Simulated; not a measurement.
# ZnGa2F: a trial structure relaxed

Where does this trial cell of ZnGa2F go when cell and atoms are let free?

Program: an electronic-structure code. Level of theory: DFT PBE, scalar-relativistic, plane waves, PAW. These are calculated values, not measurements.

1 further run of the same task is left out (it didn't finish).

## (1) The structure to begin with

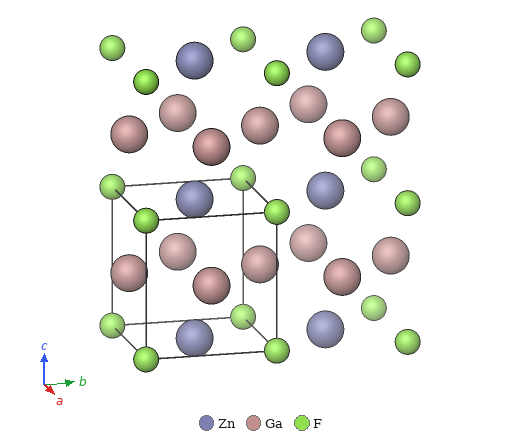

The starting structure, seen slightly off an axis (zinc blue, gallium pink, fluorine green). 1×2×2 cells are drawn. Atoms on the faces are drawn again on the opposite ones.

Structure file:

```xyz
4
Lattice="3.8374 0.0000 0.0000 0.0000 3.8374 0.0000 0.0000 0.0000 4.0816" Properties=species:S:1:pos:R:3 pbc="T T T"
Zn    1.9187    1.9187    0.0000
Ga    1.9187    0.0000    2.0408
Ga    0.0000    1.9187    2.0408
F     0.0000    0.0000    0.0000
```

Recipe of the guess: species swapped into a database cell of ErIn2Sn (P4/mmm, No. 123), with F on the Er sites, Ga on the In sites and Zn on the Sn sites. The dimensions are guesses.

## (2) Probe: one point on a coarse mesh

Input file input.yaml:

```yaml
crystal:
  lattice:
    - [3.83743396, 0.0, 0.0]
    - [0.0, 3.83743396, 0.0]
    - [0.0, 0.0, 4.08164444]
  atoms:
    - { symbol: Zn, position: [0.5, 0.5, 0.0] }
    - { symbol: Ga, position: [0.5, 0.0, 0.5] }
    - { symbol: Ga, position: [0.0, 0.5, 0.5] }
    - { symbol: F, position: [0.0, 0.0, 0.0] }
basis:
  ecutwfc: 420
kpoints:
  mp_grid: { grid: [4, 4, 4] }
hamiltonian:
  xc: pbe
scf:
  occupations: { method: gaussian, width: 0.1 }
  lower_state_search: "off"
output:
  forces: true
  stress: true
  eigenvalues: true
```

On the command line:

```bash
> dft run input.yaml --threads 1 --pin off --max-ram 2048MiB --backend cpu --events-out ev --progress --plain --runs-dir out
```

Output (excerpt; [...] marks lines left out):

```text
Warning: RAYON_NUM_THREADS=1 ignored (pool sized by the plan → 1); use --threads N
[...]
Pseudopotentials: kind: paw
Pseudopotential: Zn, paw, valence charge 12, recommended cutoff 420 eV (normal), Zn.paw
Pseudopotential: Ga, paw, valence charge 13, recommended cutoff 420 eV (normal), Ga.paw
Pseudopotential: F, paw, valence charge 7, recommended cutoff 420 eV (normal), F.paw
Functional definition: PBE
[...]
Crystal: 4 atoms, lattice volume = 60.106 Å³
Basis set: ecut = 420 eV, 1197 PW (Γ), exchange–correlation on 54×54×60 points (8 copies of the dense FFT grid, shifted against one another)
Bands: 27, of which v1, the nominal top of the filled ones, is band 23 counted from 1 (22 counted from 0)
Symmetry: 16 space group operations
[...]
SCF converged after 9 iterations
Free energy (F): -11692.333125 eV
[...]
E sigma→0 (E₀):  -11692.328310 eV
Entropy (-TS):   -0.009629 eV (-2.407 meV/atom)
Fermi energy:    9.889571 eV
[...]
--- Forces (eV/Å), atoms counted from 1 ---
  atom   1  Zn     0.00000000    -0.00000000     0.00000000
  atom   2  Ga    -0.00000000     0.00000000     0.00000000
  atom   3  Ga     0.00000000     0.00000000     0.00000000
  atom   4  F      0.00000000     0.00000000     0.00000000
[...]
--- Stress (GPa, compression-positive) ---
        8.050905       0.000000       0.000000
        0.000000       8.050905       0.000000
        0.000000       0.000000       6.054033
  P = ⅓ Tr σ = 7.3853 GPa (73.853 kbar)
--- Band table (eV; the first three rows and the last of 18) ---
[... band rows left out ...]
[...]
```

Run time: 2.8 s. Hardware: 1 thread of Arm Neoverse V1, shared host; peak memory 0.33 GiB.

The probe gives pressure 7.4 GPa, largest force 0.00 eV/Å, gap on this mesh none (metal). A cheap, loose relaxation comes first.

## (3) Spin check on a coarse mesh

Edit input.yaml of step 2 so:

```diff
@@ -9,3 +9,3 @@
     - { symbol: Ga, position: [0.0, 0.5, 0.5] }
-    - { symbol: F, position: [0.0, 0.0, 0.0] }
+    - { symbol: F, position: [0.0, 0.0, 0.0], spin: 1.0 }
 basis:
@@ -23 +23,4 @@
   eigenvalues: true
+  populations: true
+magnetization:
+  spin_polarized: true
```

On the command line:

```bash
> dft run input.yaml --threads 1 --pin off --max-ram 2048MiB --backend cpu --events-out ev --progress --plain --runs-dir out
```

Output (excerpt; [...] marks lines left out):

```text
[...]
SCF converged after 17 iterations
Magnetization: 0.0000 μB (22.5000 up, 22.5000 down)
Absolute magnetization: 0.0000 μB (∫|ρ↑−ρ↓|, with the PAW one-centre terms)
Spin contamination: 0.0000 ħ² per cell (⟨S²⟩ above its minimum at these occupations)
[...]
        0.000000       8.050690       0.000000
        0.000000       0.000000       6.054193
  P = ⅓ Tr σ = 7.3852 GPa (73.852 kbar)
--- Band table (eV; the first three rows and the last of 36) ---
[... band rows left out ...]
[...]
--- Löwdin populations: 4 sites ---
  site symbol       q [e]    m [muB]
     0     Zn     10.8448     0.0000
     1     Ga     13.2095     0.0000
     2     Ga     13.2095     0.0000
     3      F      7.5581     0.0000
  spilling = 0.003959 (of n_electrons = 45.000000)
```

It took 8.4 s on 1 thread of Arm Neoverse V1, shared host; peak memory 0.35 GiB.

By site:

```csv
atom,Löwdin electrons
Zn1,10.84
Ga2,13.21
Ga3,13.21
F4,7.56
```

The Löwdin counts miss 0.18 of the 45 electrons, which the atomic orbitals do not span, so they are no charges.

The same cell is solved with trial moments on F. The largest site moment that stays is 0.00 μB and the cell's total 0.00 μB. The workflow keeps spin only above 0.25 μB on a site, so the next run goes without spin.

[end of part 1 of 4]
